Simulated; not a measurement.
**Collinear magnetic orders of Y2Fe17**

Aim: find out whether Y2Fe17 carries moments, and which collinear order costs least.

Program: an electronic-structure code. Level of theory: PBEsol; plane-wave spin-polarised DFT, collinear, default PAW files, self-consistent single point. Results are calculated unless marked as measured.

## 1. The structure

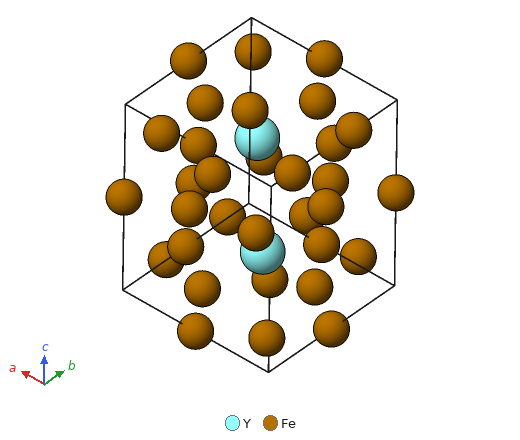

The starting structure, seen from a free direction (yttrium light teal, iron orange). Some periodic images of atoms are drawn too.

## 2. Order 1, typed as ferro +++++++++++++++++

The density is converged from the given moments; the state reached depends on that start.

All moments start parallel, the simplest order.

input.yaml

```yaml
crystal:
  lattice:
    - [4.2747320841, 2.4680177195, 4.1092220951]
    - [-4.2747320841, 2.4680177195, 4.1092220951]
    - [0.0, -4.936035439, 4.1092220951]
  atoms:
    - { symbol: "Y", position: [0.66035347, 0.66035347, 0.66035347] }
    - { symbol: "Y", position: [0.33964653, 0.33964653, 0.33964653] }
    - { symbol: Fe, position: [0.0, 0.5, 0.0], spin: 2.8 }
    - { symbol: Fe, position: [0.0, 0.0, 0.5], spin: 2.8 }
    - { symbol: Fe, position: [0.5, 0.0, 0.0], spin: 2.8 }
    - { symbol: Fe, position: [0.29333215, 0.0, 0.70666785], spin: 2.8 }
    - { symbol: Fe, position: [0.70666784, 0.29333215, 0.0], spin: 2.8 }
    - { symbol: Fe, position: [0.0, 0.70666785, 0.29333215], spin: 2.8 }
    - { symbol: Fe, position: [0.29333215, 0.70666785, 0.0], spin: 2.8 }
    - { symbol: Fe, position: [0.0, 0.29333215, 0.70666785], spin: 2.8 }
    - { symbol: Fe, position: [0.70666784, 0.0, 0.29333215], spin: 2.8 }
    - { symbol: Fe, position: [0.34451995, 0.84585262, 0.34451995], spin: 2.8 }
    - { symbol: Fe, position: [0.34451995, 0.34451995, 0.84585262], spin: 2.8 }
    - { symbol: Fe, position: [0.84585262, 0.34451995, 0.34451995], spin: 2.8 }
    - { symbol: Fe, position: [0.65548004, 0.15414738, 0.65548005], spin: 2.8 }
    - { symbol: Fe, position: [0.65548004, 0.65548005, 0.15414738], spin: 2.8 }
    - { symbol: Fe, position: [0.15414738, 0.65548004, 0.65548005], spin: 2.8 }
    - { symbol: Fe, position: [0.90348767, 0.90348767, 0.90348767], spin: 2.8 }
    - { symbol: Fe, position: [0.09651233, 0.09651233, 0.09651233], spin: 2.8 }
magnetization:
  spin_polarized: true
kpoints:
  mp_grid: { grid: [8, 8, 8] }
hamiltonian:
  xc: pbesol
scf:
  occupations: { method: fermi_dirac, width: 0.05 }
checkpoint:
  write: ground.run
  compress: false
  write_wavefunctions: false
  write_every: 100000
```

Started as:

```
$ dft run input.yaml --threads 32 --pin off --max-ram 92160MiB --backend cuda --events-out ev --progress --plain --runs-dir out --max-vram 78GiB
```

Numbers of over 12 decimals in the logs are rounded to 6 here.

Output:

```text
Engine: dft, aarch64-unknown-linux-gnu
Pseudopotentials: kind: paw
Pseudopotential: Y, paw, valence charge 11, recommended cutoff 420 eV (normal), Y.paw
Pseudopotential: Fe, paw, valence charge 16, recommended cutoff 420 eV (normal), Fe.paw
Functional definition: PBEsol
  exchange = pbesol_x
  correlation = pbesol_c
concurrent solve slots: 26 of 32 are kept, ahead of what memory takes: no pass of the eigensolver takes more rounds on 26
device memory: the entry about to start is reckoned to put 27.4 GiB on a device that reports 164.4 GiB free (of which the cap on the GPU budget leaves the run 78.0 GiB)
GPU FFT provider: cuFFT
GPU libraries: cuBLAS 13.8.1, cuFFT 12.4.0, cuSOLVER 12.3.2
GPU matrix products: emulated (plane waves: as basis.precision tells), large ones in fixed point in workspaces of 1.00 GiB
Crystal: 19 atoms, lattice volume = 260.117 Å³
Basis set: ecut = 420 eV, 5083 PW (Γ)
Bands: 205, of which v1, the nominal top of the filled ones, is band 147 counted from 1 (146 counted from 0)
Symmetry: 12 space group operations
Space group: R-3m (ITA 166), of the structure as read, at distance tolerance 6.4e-5 Å
Magnetic group: BNS 166.97 (UNI 1327), of the structure as read, at distance tolerance 6.4e-5 Å
k-points: 65 of 512
Non-local potential: Y, projectors of the file, l = 0: 3, l = 1: 2, l = 2: 2, l = 3: 1
Non-local potential: Fe, projectors of the file, l = 0: 3, l = 1: 2, l = 2: 3, l = 3: 1
PAW form: soft (Blöchl's): semilocal exchange-correlation on the pseudo side does not see the compensation charge
PAW frozen core: Y, regenerated for the run's functional, and the local potential with it (the file was generated under x = pbe(κ = 0.804, μ = 0.219515), c = pbe(β = 0.066725))
PAW frozen core: Fe, regenerated for the run's functional, and the local potential with it (the file was generated under x = pbe(κ = 0.804, μ = 0.219515), c = pbe(β = 0.066725))
PAW one-centre angular grid: Y, 590 points (default); XC on 64 Gauss nodes
PAW one-centre angular grid: Fe, 590 points (default); XC on 64 Gauss nodes
Initial density: superposition of atomic densities (chi_scale 0.1, normalization cell, long waves kept (reshape's long-wave potential 0.02 eV rms))
Starting moments: Σ|m| = 47.6 μB on 17 of 19 sites
Initial wavefunctions: pseudopotential atomic-orbital guess
GPU buffer pool allocated for 91125 grid points (all kernels)
GPU transforms: local potential and band sums: pruned to the plane-wave sphere, on 45×45×45
Functional: x = pbesol(κ = 0.804, μ = 0.123457), c = pbesol(β = 0.046)
SCF iter   1: F=—  HF=-83230.467385 eV  |F-HF|=—  |Δ(HF+E_count)|=         —  Δρ=1.47e-1 (↑1.47e-1 ↓4.85e-2)  dr2=5.04e1  dr2_m=1.35e1  M=31.019 μB ∫|m|=32.787 μB  β_m=0.30  ethr=3.10e-3  ⟨swp⟩=4.1  Hψ=77762  notcnv=0  defer=1656
Mixer restart at iter 1: flushing history
preconditioner: auto → Kerker (q_TF=auto, 2.785 Å⁻¹)  [metal: Δε(μ)=0.001 eV  Ē_g=7.964 eV  σ=0.050 eV  W_gap=0.01  n_scr=92 (ndim 8)  ℏωp=28.6 eV  f_vac=0.000  D(μ)=27.60/eV (n_scr^D=376)]
spin=Collinear: Kerker preconditioning applied to the charge; magnetization (m = ρ↑ − ρ↓) channel mixes plain (no charge-response kernel on spin).
SCF iter   2: F=—  HF=-83212.002664 eV  |F-HF|=—  |Δ(HF+E_count)|=    1.85e1  Δρ=3.32e-2 (↑2.20e-2 ↓3.32e-2)  dr2=3.57e0  dr2_m=1.11e0  M=38.156 μB ∫|m|=40.382 μB  β_m=0.32  ethr=3.10e-3  ⟨swp⟩=3.3  Hψ=50901  notcnv=0  defer=3625
SCF iter   3: F=—  HF=-83213.848785 eV  |F-HF|=—  |Δ(HF+E_count)|=    1.85e0  Δρ=2.03e-2 (↑1.77e-2 ↓2.03e-2)  dr2=9.57e-1  dr2_m=7.27e-1  M=39.372 μB ∫|m|=41.910 μB  β_m=0.63  ethr=1.21e-3  ⟨swp⟩=2.0  Hψ=32029  notcnv=0  defer=3622
SCF iter   4: F=—  HF=-83218.614213 eV  |F-HF|=—  |Δ(HF+E_count)|=    4.77e0  Δρ=2.35e-2 (↑2.35e-2 ↓6.94e-3)  dr2=1.58e0  dr2_m=4.37e-1  M=39.774 μB ∫|m|=42.781 μB  β_m=0.82  ethr=3.25e-4  ⟨swp⟩=2.8  Hψ=42118  notcnv=0  defer=3621
SCF iter   5: F=—  HF=-83219.896893 eV  |F-HF|=—  |Δ(HF+E_count)|=    1.28e0  Δρ=1.01e-2 (↑1.01e-2 ↓4.67e-3)  dr2=4.14e-1  dr2_m=6.39e-2  M=38.942 μB ∫|m|=42.311 μB  β_m=0.70  ethr=3.25e-4  ⟨swp⟩=3.0  Hψ=47148  notcnv=0  defer=3627
SCF iter   6: F=—  HF=-83219.903652 eV  |F-HF|=—  |Δ(HF+E_count)|=   6.76e-3  Δρ=4.18e-3 (↑4.18e-3 ↓3.36e-3)  dr2=9.08e-2  dr2_m=2.59e-2  M=38.943 μB ∫|m|=42.419 μB  β_m=0.72  ethr=1.41e-4  ⟨swp⟩=2.5  Hψ=47865  notcnv=0  defer=3774
SCF iter   7: F=—  HF=-83219.889160 eV  |F-HF|=—  |Δ(HF+E_count)|=   1.45e-2  Δρ=2.55e-3 (↑2.55e-3 ↓1.05e-3)  dr2=1.53e-2  dr2_m=6.85e-3  M=38.939 μB ∫|m|=42.551 μB  β_m=0.80  ethr=3.09e-5  ⟨swp⟩=2.6  Hψ=37978  notcnv=0  defer=3774
SCF iter   8: F=—  HF=-83219.885613 eV  |F-HF|=—  |Δ(HF+E_count)|=   3.55e-3  Δρ=9.19e-4 (↑4.46e-4 ↓9.19e-4)  dr2=1.88e-3  dr2_m=6.27e-4  M=38.862 μB ∫|m|=42.512 μB  β_m=0.72  ethr=5.21e-6  ⟨swp⟩=2.0  Hψ=36985  notcnv=0  defer=3774
SCF iter   9: F=—  HF=-83219.885603 eV  |F-HF|=—  |Δ(HF+E_count)|=   1.05e-5  Δρ=4.89e-4 (↑3.56e-4 ↓4.89e-4)  dr2=4.88e-4  dr2_m=3.09e-4  M=38.897 μB ∫|m|=42.564 μB  β_m=0.86  ethr=6.40e-7  ⟨swp⟩=2.0  Hψ=34977  notcnv=0  defer=3774
SCF iter  10: F=—  HF=-83219.885662 eV  |F-HF|=—  |Δ(HF+E_count)|=   5.91e-5  Δρ=2.43e-4 (↑2.43e-4 ↓2.34e-4)  dr2=3.64e-4  dr2_m=4.32e-5  M=38.895 μB ∫|m|=42.575 μB  β_m=0.85  ethr=1.66e-7  ⟨swp⟩=2.0  Hψ=44880  notcnv=0  defer=3774
SCF iter  11: F=—  HF=-83219.885743 eV  |F-HF|=—  |Δ(HF+E_count)|=   8.12e-5  Δρ=2.87e-4 (↑2.87e-4 ↓8.47e-5)  dr2=3.38e-4  dr2_m=2.88e-5  M=38.896 μB ∫|m|=42.579 μB  β_m=0.85  ethr=1.24e-7  ⟨swp⟩=2.0  Hψ=35866  notcnv=0  defer=3774
SCF iter  12: F=—  HF=-83219.885732 eV  |F-HF|=—  |Δ(HF+E_count)|=   1.14e-5  Δρ=6.80e-5 (↑5.57e-5 ↓6.80e-5)  dr2=2.29e-5  dr2_m=3.06e-6  M=38.911 μB ∫|m|=42.590 μB  β_m=0.90  ethr=1.15e-7  ⟨swp⟩=2.0  Hψ=35341  notcnv=0  defer=3774
SCF iter  13: F=—  HF=-83219.885752 eV  |F-HF|=—  |Δ(HF+E_count)|=   2.00e-5  Δρ=4.46e-5 (↑4.46e-5 ↓3.45e-5)  dr2=1.01e-5  dr2_m=1.25e-6  M=38.910 μB ∫|m|=42.590 μB  β_m=0.95  ethr=7.80e-9  ⟨swp⟩=2.0  Hψ=35748  notcnv=0  defer=3774
SCF iter  14: F=—  HF=-83219.885752 eV  |F-HF|=—  |Δ(HF+E_count)|=   2.68e-7  Δρ=1.99e-5 (↑1.99e-5 ↓1.40e-5)  dr2=2.14e-6  dr2_m=4.62e-8  M=38.909 μB ∫|m|=42.590 μB  β_m=0.73  ethr=3.42e-9  ⟨swp⟩=2.0  Hψ=44750  notcnv=0  defer=3774
SCF iter  15: F=—  HF=-83219.885752 eV  |F-HF|=—  |Δ(HF+E_count)|=   2.24e-7  Δρ=6.23e-6 (↑6.09e-6 ↓6.23e-6)  dr2=2.23e-7  dr2_m=3.17e-8  M=38.909 μB ∫|m|=42.589 μB  β_m=0.75  ethr=7.29e-10  ⟨swp⟩=2.1  Hψ=35797  notcnv=0  defer=3774
SCF iter  16: F=—  HF=-83219.885752 eV  |F-HF|=—  |Δ(HF+E_count)|=   2.73e-8  Δρ=2.91e-6 (↑2.91e-6 ↓2.69e-6)  dr2=6.46e-8  dr2_m=1.90e-9  M=38.909 μB ∫|m|=42.589 μB  β_m=0.88  ethr=7.58e-11  ⟨swp⟩=2.0  Hψ=41601  notcnv=0  defer=3774
SCF iter  17: F=—  HF=-83219.885752 eV  |F-HF|=—  |Δ(HF+E_count)|=   1.97e-8  Δρ=2.66e-6 (↑2.66e-6 ↓1.66e-6)  dr2=4.31e-8  dr2_m=1.52e-9  M=38.909 μB ∫|m|=42.589 μB  β_m=0.81  ethr=2.20e-11  ⟨swp⟩=2.0  Hψ=34009  notcnv=0  defer=3774
SCF iter  18: F=—  HF=-83219.885752 eV  |F-HF|=—  |Δ(HF+E_count)|=   5.20e-9  Δρ=4.00e-6 (↑2.92e-6 ↓4.00e-6)  dr2=1.25e-7  dr2_m=4.27e-9  M=38.909 μB ∫|m|=42.589 μB  β_m=0.89  ethr=1.46e-11  ⟨swp⟩=2.0  Hψ=36872  notcnv=0  defer=3774
SCF iter  19: F=-83219.885752 eV  HF=-83219.885752 eV  |F-HF|=7.73e-9  |Δ(HF+E_count)|=   6.43e-9  Δρ=1.10e-6 (↑1.10e-6 ↓8.05e-7)  dr2=8.75e-9  dr2_m=2.24e-10  M=38.909 μB ∫|m|=42.589 μB  ethr=1.46e-11  ⟨swp⟩=1.0  Hψ=53820  notcnv=0
SCF 1 converged in 19 iterations: F = -83219.885752 eV  dr2 = 8.75e-9
  greatest PAW one-centre occupation: 1.002 electrons in one spin orbital (limit 2), on the Fe atom at site 18 (counted from 0), in its partial waves of l = 1
SCF converged after 19 iterations
Magnetization: 38.9086 μB (166.4543 up, 127.5457 down)
Absolute magnetization: 42.5908 μB (∫|ρ↑−ρ↓|, with the PAW one-centre terms)
Spin contamination: 1.1446 ħ² per cell (⟨S²⟩ above its minimum at these occupations)
Per-site moments (μB) at R_I (Å): [(-0.223622, 1.236377), (-0.223622, 1.236377), (2.107756, 1.000383), (2.107756, 1.000383), (2.107756, 1.000383), (2.422849, 1.000383), (2.422849, 1.000383), (2.422849, 1.000383), (2.422849, 1.000383), (2.422849, 1.000383), (2.422849, 1.000383), (2.359975, 1.018422), (2.359975, 1.018422), (2.359975, 1.018422), (2.359975, 1.018422), (2.359975, 1.018422), (2.359975, 1.018422), (2.627440, 0.981562), (2.627440, 0.981562)]
Free energy (F): -83219.885752 eV
Harris-Foulkes:  -83219.885752 eV  (|F-HF|=7.73e-9)
Internal energy: -83219.727308 eV  (E = F + TS)
E sigma→0 (E₀):  -83219.806530 eV
Entropy (-TS):   -0.158444 eV (-8.339 meV/atom)
Fermi energy:    15.818814 eV
--- Per-component energies (eV) ---
  E_band       = -4389.557486
  E_kinetic    = 6553.699874
  E_local      = -43771.613817  (includes V_loc(G=0)·N_el)
  E_nonlocal   = 3856.464764
  E_hartree    = 18557.626128
  E_xc         = -2325.631278
  E_vxc        = -2958.852978  (∫ρ·V_xc dr)
  E_paw        = -28251.448716  (= ΣΔE_a)
  E_vpaw       = -5184.541166  (= ΣTr[D̂ρ^β])
  E_aug_tail   = 0.014079  (compensation charges beyond the density's cutoff)
  E_ewald      = -37842.182315
  E_core_change = 3.343974  (= ΣΔE_core)
  E_smearing   = -0.158444  (= −TS)
  E_closure    = -0.000000  (closes the sum)
  Σ components = -83219.885752   (vs F -83219.885752, Δ=0.00e0)
```

It took 13 s on 1 × NVIDIA GB200 with 32 threads of Arm Neoverse V2, shared host; peak memory 1.2 GiB; 3.5 min of CPU time.

Reading the cycles: dr2 is the Hartree energy of the density residual (eV), the measure of convergence; HF is the Harris–Foulkes estimate of the energy, which meets the free energy F at convergence.

Site moment by atom:

```tsv
atom	site moment (μB)
Y1	-0.22
Y2	-0.22
Fe3	2.11
Fe4	2.11
Fe5	2.11
Fe6	2.42
Fe7	2.42
Fe8	2.42
Fe9	2.42
Fe10	2.42
Fe11	2.42
Fe12	2.36
Fe13	2.36
Fe14	2.36
Fe15	2.36
Fe16	2.36
Fe17	2.36
Fe18	2.63
Fe19	2.63
```

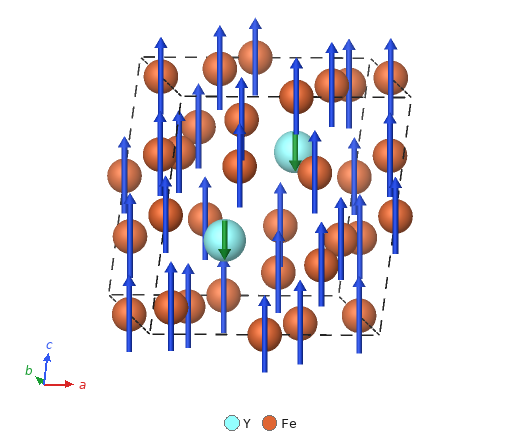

Site moment as arrows, the longest 2.63 μB. Up and down stand for the sign. Arrows give size and sign along the axis of quantisation, drawn up and down the page. Each arrow also spans its atom, so small moments look longer than they are. The two directions have two colours. Some periodic images of atoms are drawn too.

The run ends ferromagnetic, with moments up to 2.63 μB.

## 3. Order 2, typed as ferri +++−+−−−−+−−+−−−+

Now an order with opposed moments, at the same cutoff and smearing.

input.yaml

```yaml
crystal:
  lattice:
    - [4.2747320841, 2.4680177195, 4.1092220951]
    - [-4.2747320841, 2.4680177195, 4.1092220951]
    - [0.0, -4.936035439, 4.1092220951]
  atoms:
    - { symbol: "Y", position: [0.66035347, 0.66035347, 0.66035347] }
    - { symbol: "Y", position: [0.33964653, 0.33964653, 0.33964653] }
    - { symbol: Fe, position: [0.0, 0.5, 0.0], spin: 2.8 }
    - { symbol: Fe, position: [0.0, 0.0, 0.5], spin: 2.8 }
    - { symbol: Fe, position: [0.5, 0.0, 0.0], spin: 2.8 }
    - { symbol: Fe, position: [0.29333215, 0.0, 0.70666785], spin: -2.8 }
    - { symbol: Fe, position: [0.70666784, 0.29333215, 0.0], spin: 2.8 }
    - { symbol: Fe, position: [0.0, 0.70666785, 0.29333215], spin: -2.8 }
    - { symbol: Fe, position: [0.29333215, 0.70666785, 0.0], spin: -2.8 }
    - { symbol: Fe, position: [0.0, 0.29333215, 0.70666785], spin: -2.8 }
    - { symbol: Fe, position: [0.70666784, 0.0, 0.29333215], spin: -2.8 }
    - { symbol: Fe, position: [0.34451995, 0.84585262, 0.34451995], spin: 2.8 }
    - { symbol: Fe, position: [0.34451995, 0.34451995, 0.84585262], spin: -2.8 }
    - { symbol: Fe, position: [0.84585262, 0.34451995, 0.34451995], spin: -2.8 }
    - { symbol: Fe, position: [0.65548004, 0.15414738, 0.65548005], spin: 2.8 }
    - { symbol: Fe, position: [0.65548004, 0.65548005, 0.15414738], spin: -2.8 }
    - { symbol: Fe, position: [0.15414738, 0.65548004, 0.65548005], spin: -2.8 }
    - { symbol: Fe, position: [0.90348767, 0.90348767, 0.90348767], spin: -2.8 }
    - { symbol: Fe, position: [0.09651233, 0.09651233, 0.09651233], spin: 2.8 }
magnetization:
  spin_polarized: true
kpoints:
  mp_grid: { grid: [8, 8, 8] }
hamiltonian:
  xc: pbesol
scf:
  occupations: { method: fermi_dirac, width: 0.05 }
checkpoint:
  write: ground.run
  compress: false
  write_wavefunctions: false
  write_every: 100000
```

Output:

```text
[...]
Crystal: 19 atoms, lattice volume = 260.117 Å³
Basis set: ecut = 420 eV, 5083 PW (Γ)
Bands: 205, of which v1, the nominal top of the filled ones, is band 147 counted from 1 (146 counted from 0)
Symmetry: 1 space group operations
[...]
k-points: 260 of 512 (time reversal used)
[...]
Starting moments: Σ|m| = 47.6 μB on 17 of 19 sites
[...]
SCF iter   1: F=—  HF=-83232.324488 eV  |F-HF|=—  |Δ(HF+E_count)|=         —  Δρ=1.31e-1 (↑1.19e-1 ↓1.31e-1)  dr2=5.52e1  dr2_m=2.10e1  M=-5.224 μB ∫|m|=30.111 μB  β_m=0.30  ethr=3.10e-3  ⟨swp⟩=4.0  Hψ=318029  notcnv=0  defer=7631
[...]
SCF iter   2: F=—  HF=-83211.596088 eV  |F-HF|=—  |Δ(HF+E_count)|=    2.07e1  Δρ=4.19e-2 (↑4.19e-2 ↓4.14e-2)  dr2=4.65e0  dr2_m=3.08e0  M=-6.372 μB ∫|m|=35.200 μB  β_m=0.36  ethr=3.10e-3  ⟨swp⟩=3.5  Hψ=210582  notcnv=0  defer=16026
[...]
SCF iter   7: F=—  HF=-83217.997955 eV  |F-HF|=—  |Δ(HF+E_count)|=         —  Δρ=1.83e-2 (↑1.83e-2 ↓1.57e-2)  dr2=2.04e-1  dr2_m=6.42e-1  M=-8.813 μB ∫|m|=32.136 μB  β_m=0.84  ethr=4.04e-5  ⟨swp⟩=2.0  Hψ=162622  notcnv=0  defer=15631
[...]
SCF iter  12: F=—  HF=-83218.034969 eV  |F-HF|=—  |Δ(HF+E_count)|=   1.43e-3  Δρ=2.47e-3 (↑2.47e-3 ↓2.34e-3)  dr2=4.32e-3  dr2_m=1.23e-2  M=-10.461 μB ∫|m|=33.400 μB  β_m=0.81  ethr=1.52e-6  ⟨swp⟩=2.0  Hψ=195801  notcnv=0  defer=15746
[...]
SCF iter  55: F=—  HF=-83218.061513 eV  |F-HF|=—  |Δ(HF+E_count)|=   2.11e-9  Δρ=1.73e-6 (↑1.73e-6 ↓1.48e-6)  dr2=2.19e-8  dr2_m=1.23e-9  M=-12.143 μB ∫|m|=33.565 μB  β_m=0.86  ethr=2.77e-12  ⟨swp⟩=2.0  Hψ=181853  notcnv=0  defer=15789
[...]
SCF iter  57: F=-83218.061513 eV  HF=-83218.061513 eV  |F-HF|=4.47e-9  |Δ(HF+E_count)|=   4.61e-9  Δρ=6.99e-7 (↑5.73e-7 ↓6.99e-7)  dr2=4.59e-9  dr2_m=2.06e-10  M=-12.143 μB ∫|m|=33.565 μB  ethr=2.77e-12  ⟨swp⟩=1.0  Hψ=239084  notcnv=0
SCF 1 converged in 57 iterations: F = -83218.061513 eV  dr2 = 4.59e-9
[...]
some or all of what a close reads of its open shells is tried by no SCF: some or all of their fillings by name were not asked, since the model of its bands would take too long in so large a cell. Whether a lower state lies along it is not known (a run that goes on reads the state that it goes on from)
SCF converged after 57 iterations
Magnetization: -12.1426 μB (140.9287 up, 153.0713 down)
Absolute magnetization: 33.5659 μB (∫|ρ↑−ρ↓|, with the PAW one-centre terms)
[...]
Per-site moments (μB) at R_I (Å): [(0.082722, 1.236377), (0.068146, 1.236377), (1.448835, 1.000383), (-1.438392, 1.000383), (-1.009659, 1.000383), (-1.978259, 1.000383), (1.679198, 1.000383), (-2.102217, 1.000383), (-1.940058, 1.000383), (-2.061616, 1.000383), (-1.867598, 1.000383), (2.244447, 1.018422), (-1.875599, 1.018422), (-1.715422, 1.018422), (2.207777, 1.018422), (-2.008915, 1.01842214183 [...]
Free energy (F): -83218.061513 eV
[...]
Internal energy: -83217.815002 eV  (E = F + TS)
E sigma→0 (E₀):  -83217.938257 eV
Entropy (-TS):   -0.246511 eV (-12.974 meV/atom)
Fermi energy:    15.904297 eV
[...]
```

The job ended after 2.7 min (1 × NVIDIA GB200 with 32 threads; peak memory 2.6 GiB).

Site moment by atom:

```tsv
atom	site moment (μB)
Y1	0.08
Y2	0.07
Fe3	1.45
Fe4	-1.44
Fe5	-1.01
Fe6	-1.98
Fe7	1.68
Fe8	-2.10
Fe9	-1.94
Fe10	-2.06
Fe11	-1.87
Fe12	2.24
Fe13	-1.88
Fe14	-1.72
Fe15	2.21
Fe16	-2.01
Fe17	-1.84
Fe18	-2.41
Fe19	2.00
```

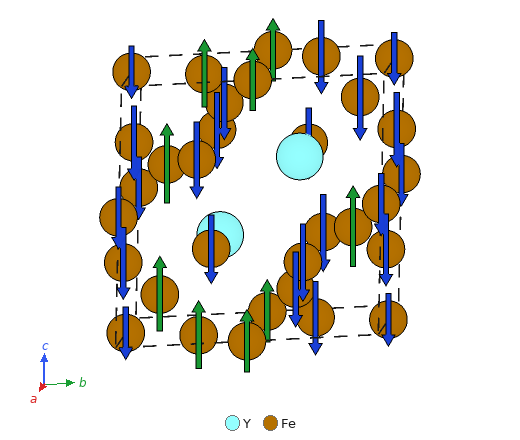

Site moment as arrows, the longest 2.41 μB. Up and down stand for the sign. Arrows give size and sign along the axis of quantisation, drawn up and down the page. Each arrow also spans its atom, so small moments look longer than they are. The two directions have two colours. Some periodic images of atoms are drawn too.

The run ends ferrimagnetic, with moments up to 2.41 μB; some typed moments turned over, 96.0 meV an atom above the first run in free energy.

[end of part 1 of 2]

[Logs and program files are shortened in this print: banners, set-up blocks, solver, clock and traceback lines can be left out without a mark of their own.]

[Logs are printed without paths, hosts, clocks, repeated set-up lines and the standing remarks that a program may print on its own settings, such as how far it seeks lower states.]

[Hosts, paths, dates, database ids (printed as entryN), source tags and the programs' standing remarks are cut or masked in the printed files.]

[Where a cell is said to come from a database of computed structures, the database is the Materials Project.]
